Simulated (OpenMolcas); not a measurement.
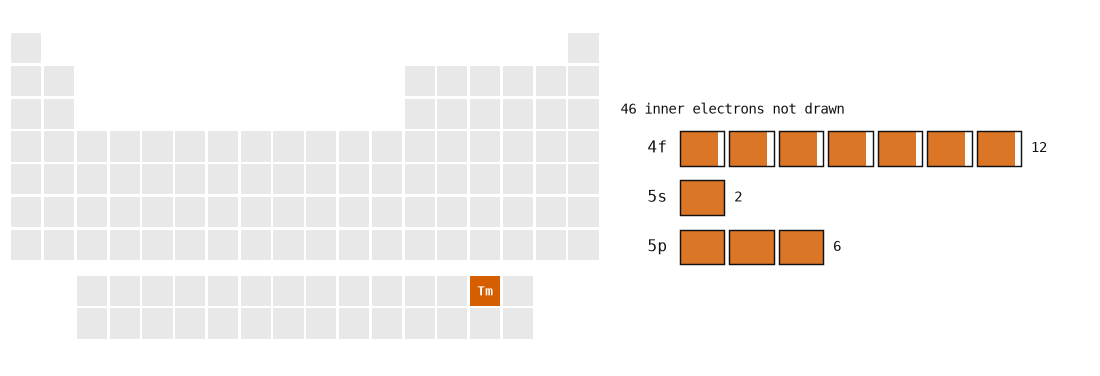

*Left, the place of thulium in the periodic table; right, the outer shells of the leading configuration of the lowest level: a box for each of the 2l + 1 orbitals, shaded by the share of the shell that is filled, with the electron count at the right.*

Run report: Tm³⁺, multiconfigurational calculation

- system: Tm³⁺, among 6 point charges of −1 e at 2.65 Å, octahedron (Oh), whose field is part of the energies.
- method: state-averaged SS-CASPT2, IPEA shift 0.25, imaginary shift 0.1 hartree, closed shells 5s 5p correlated, active space 12 electrons in the shell 4f, basis ANO-RCC-VDZP, DKH2 scalar Hamiltonian, spin-orbit coupling by RASSI with atomic mean-field integrals (OpenMolcas)

Results in brief:

```
                                 quantity                                                                 value
                                  outcome              converged; degenerate states are split by up to 364 cm⁻¹
      energy of the lowest spin-free term                                                  −13557.80178 hartree
    energy of the lowest spin-orbit level                                                  −13557.83395 hartree
                CASPT2 correlation energy                                                       −0.8339 hartree
largest spread among components of a term                                                            363.6 cm⁻¹
                  lowest reference weight                                                                 0.885
                                 hardware  1 thread of Arm Neoverse V2, 24 GiB of memory available, shared host
                                wall time                                                                 8.7 s
```

Remarks:

The components of ¹T1, which symmetry makes degenerate, are split by 364 cm⁻¹ in CASPT2, and those of 3 more by over 50 cm⁻¹. This is an artefact; the levels of such states rest on averages and are uncertain by about as much. Caveats: point charges have no covalency.

Input:
```
&GATEWAY
Coord
1

Tm 0.0 0.0 0.0
Basis=ANO-RCC-VDZP
Group=XYZ
NoMove
AngMom=0.0 0.0 0.0
AMFI
XField
3 Angstrom 0
2.650000 0.000000 0.000000 -1.000000
0.000000 2.650000 0.000000 -1.000000
0.000000 0.000000 2.650000 -1.000000
&SEWARD
&RASSCF
FileOrb=start.orb
Symmetry=1
Spin=3
nActEl=12 0 0
Inactive=15 12
Ras2=0 7
CIRoot=21 21 1
SDav=21
CIMx=300
Iter=120 100
PrWF=0.3
OrbListing=Nothing
MaxOrb=0
>>> COPY $Project.JobIph JOB001
&RASSCF
FileOrb=start.orb
Symmetry=1
Spin=1
nActEl=12 0 0
Inactive=15 12
Ras2=0 7
CIRoot=28 28 1
SDav=28
CIMx=300
Iter=120 100
PrWF=0.3
OrbListing=Nothing
MaxOrb=0
CIOnly
>>> COPY $Project.JobIph JOB002
&RASSI
NrOfJobIphs=2 21 27
1 2 3 4 5 6 7 8 9 10 11 12 13 14 15 16 17 18 19 20 21
1 2 3 4 5 6 7 8 9 10 11 12 13 14 15 16 17 18 19 20 21 22 23 24 25 26 27
IphNames
JOB001
JOB002
EJob
SpinOrbit
DIPRint=1.0
SOCoupling=1000.0
Subsets=2
Property=9
'ANGMOM' 1 'ANGMOM' 2 'ANGMOM' 3 'MLTPL  1' 1 'MLTPL  1' 2 'MLTPL  1' 3
'AMFI' 1 'AMFI' 2 'AMFI' 3
SOProperty=3
'ANGMOM' 1 'ANGMOM' 2 'ANGMOM' 3
>>> COPY JOB001 $Project.JobIph
&CASPT2
Multistate=21 1 2 3 4 5 6 7 8 9 10 11 12 13 14 15 16 17 18 19 20 21
NoMult
Frozen=14 9
IPEA=0.25
Imaginary=0.1
MaxIter=60
WThr=0.0 0.3 0.05
PrWF=0.5
NoMix
>>> COPY JOB002 $Project.JobIph
&CASPT2
Multistate=27 1 2 3 4 5 6 7 8 9 10 11 12 13 14 15 16 17 18 19 20 21 22
23 24 25 26 27
NoMult
Frozen=14 9
IPEA=0.25
Imaginary=0.1
MaxIter=60
WThr=0.0 0.3 0.05
PrWF=0.5
NoMix
```

The file start.orb holds starting orbitals from an earlier step. A driver script formed the levels outside the program, from RASSI's spin-orbit matrix and the CASPT2 energies (for multi-state variants, the effective Hamiltonian), averaged over the components of each term or state. The log and the time are those of the CASPT2 step.

Command:
```bash
OMP_NUM_THREADS=1 MOLCAS_MEM=2252 MOLCAS_PROJECT=a pymolcas a.inp > a.log  # once for each step of the input, in one work folder
```

Output (extracts):
```
--- CASPT2 ---
Orbital specifications:
      -----------------------

      Symmetry species                           1   2
                                                ag  au
      Frozen orbitals                           14   9
      Inactive orbitals                          1   3
      Active orbitals                            0   7
      Secondary orbitals                        21  13
      Deleted orbitals                           0   0
      Number of basis functions                 36  32
Type of calculation                        SS-CASPT2
      Fock operator                              state-specific
      IPEA shift                                 0.25
      Real shift                                 0.00
      Imaginary shift                            0.10
      The input orbitals will be transformed to quasi-canonical
Reference energy:      -13556.9678675265
      E2 (Non-variational):      -0.8336755355
      Shift correction:          -0.0002351450
      E2 (Variational):          -0.8339106806
      Total energy:          -13557.8017782070
      Residual norm:              0.0000000547
      Reference weight:           0.88814
      Contributions to the CASPT2 correlation energy
      Active & Virtual Only:         -0.4208562212
      One Inactive Excited:          -0.2671712245
      Two Inactive Excited:          -0.1456480899
Reference energy:      -13556.9678675265
      E2 (Non-variational):      -0.8336600235
      Shift correction:          -0.0002351135
      E2 (Variational):          -0.8338951370
      Total energy:          -13557.8017626635
      Residual norm:              0.0000000563
      Reference weight:           0.88815
      Contributions to the CASPT2 correlation energy
      Active & Virtual Only:         -0.4208527421
      One Inactive Excited:          -0.2671602060
      Two Inactive Excited:          -0.1456470753
::    CASPT2 Root  1     Total energy: -13557.80177821
::    CASPT2 Root  2     Total energy: -13557.80176266
::    CASPT2 Root  3     Total energy: -13557.80179062
::    CASPT2 Root  4     Total energy: -13557.80137572
::    CASPT2 Root  5     Total energy: -13557.80174023
::    CASPT2 Root  6     Total energy: -13557.80137067
::    CASPT2 Root  7     Total energy: -13557.80138111
::    CASPT2 Root  8     Total energy: -13557.80138377
::    CASPT2 Root  9     Total energy: -13557.80116965
::    CASPT2 Root 10     Total energy: -13557.80118021
::    CASPT2 Root 11     Total energy: -13557.80117306
::    CASPT2 Root 12     Total energy: -13557.77157667
::    CASPT2 Root 13     Total energy: -13557.77188390
::    CASPT2 Root 14     Total energy: -13557.77195028
::    CASPT2 Root 15     Total energy: -13557.77185557
::    CASPT2 Root 16     Total energy: -13557.77170510
::    CASPT2 Root 17     Total energy: -13557.77169914
::    CASPT2 Root 18     Total energy: -13557.77164549
::    CASPT2 Root 19     Total energy: -13557.65202460
::    CASPT2 Root 20     Total energy: -13557.65204647
::    CASPT2 Root 21     Total energy: -13557.65204585
--- CASPT2 ---
Orbital specifications:
      -----------------------

      Symmetry species                           1   2
                                                ag  au
      Frozen orbitals                           14   9
      Inactive orbitals                          1   3
      Active orbitals                            0   7
      Secondary orbitals                        21  13
      Deleted orbitals                           0   0
      Number of basis functions                 36  32
Type of calculation                        SS-CASPT2
      Fock operator                              state-specific
      IPEA shift                                 0.25
      Real shift                                 0.00
      Imaginary shift                            0.10
      The input orbitals will be transformed to quasi-canonical
Reference energy:      -13556.9269482679
      E2 (Non-variational):      -0.8324032383
      Shift correction:          -0.0002367519
      E2 (Variational):          -0.8326399902
      Total energy:          -13557.7595882581
      Residual norm:              0.0000001863
      Reference weight:           0.88845
      Contributions to the CASPT2 correlation energy
      Active & Virtual Only:         -0.4204023071
      One Inactive Excited:          -0.2663684640
      Two Inactive Excited:          -0.1456324672
Reference energy:      -13556.9269482679
      E2 (Non-variational):      -0.8322464539
      Shift correction:          -0.0002363357
      E2 (Variational):          -0.8324827896
      Total energy:          -13557.7594310575
      Residual norm:              0.0000001872
      Reference weight:           0.88851
      Contributions to the CASPT2 correlation energy
      Active & Virtual Only:         -0.4202674809
      One Inactive Excited:          -0.2663472126
      Two Inactive Excited:          -0.1456317603
::    CASPT2 Root  1     Total energy: -13557.75958826
::    CASPT2 Root  2     Total energy: -13557.75943106
::    CASPT2 Root  3     Total energy: -13557.75949778
::    CASPT2 Root  4     Total energy: -13557.75821097
::    CASPT2 Root  5     Total energy: -13557.75822736
::    CASPT2 Root  6     Total energy: -13557.76037335
::    CASPT2 Root  7     Total energy: -13557.75871670
::    CASPT2 Root  8     Total energy: -13557.75944940
::    CASPT2 Root  9     Total energy: -13557.75759069
::    CASPT2 Root 10     Total energy: -13557.68607065
::    CASPT2 Root 11     Total energy: -13557.68585185
::    CASPT2 Root 12     Total energy: -13557.68567796
::    CASPT2 Root 13     Total energy: -13557.68564042
::    CASPT2 Root 14     Total energy: -13557.68572496
::    CASPT2 Root 15     Total energy: -13557.65545299
::    CASPT2 Root 16     Total energy: -13557.65512289
::    CASPT2 Root 17     Total energy: -13557.65139062
::    CASPT2 Root 18     Total energy: -13557.65137621
::    CASPT2 Root 19     Total energy: -13557.65132872
::    CASPT2 Root 20     Total energy: -13557.65758724
::    CASPT2 Root 21     Total energy: -13557.65568349
::    CASPT2 Root 22     Total energy: -13557.65570077
::    CASPT2 Root 23     Total energy: -13557.65573249
::    CASPT2 Root 24     Total energy: -13557.65433322
::    CASPT2 Root 25     Total energy: -13557.65388647
::    CASPT2 Root 26     Total energy: -13557.65501619
::    CASPT2 Root 27     Total energy: -13557.65602699
```

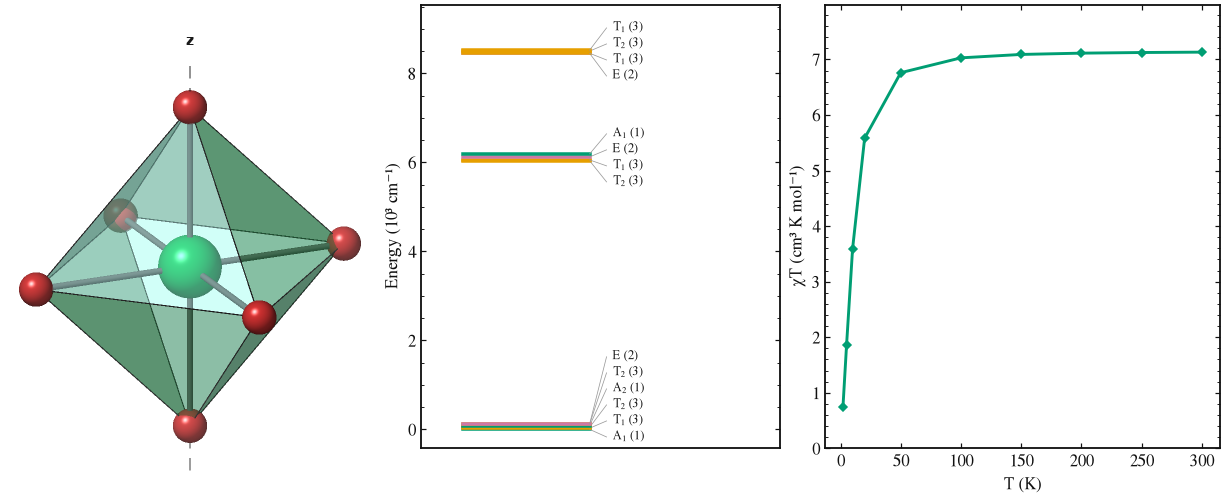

*Tm³⁺ (4f¹²) among 6 point charges of −1 e at 2.65 Å, arranged as: octahedron (Oh), with its levels and susceptibility. Labels give the representation in O, Td, D4 or D3 as the site allows (double group for half-integer spin) where it could be assigned and, in brackets, the degeneracy; spin-free states, where drawn, share the zero of the spin-orbit levels. Powder susceptibility by Van Vleck's formula.*

The ground level is A₁, non-degenerate, 99 % from states of spin multiplicity 3 (of the 28 states of multiplicity 1, 27 enter the spin-orbit step), effective J = 6.00, with |mJ| = 4 the largest share (87 %). The next level lies at 27 cm⁻¹ (T₁). The lowest J multiplet spreads over 122 cm⁻¹. χT is 0.746 cm³ K mol⁻¹ at 2 K and 7.13 at 300 K, an effective moment of 7.55 μB.
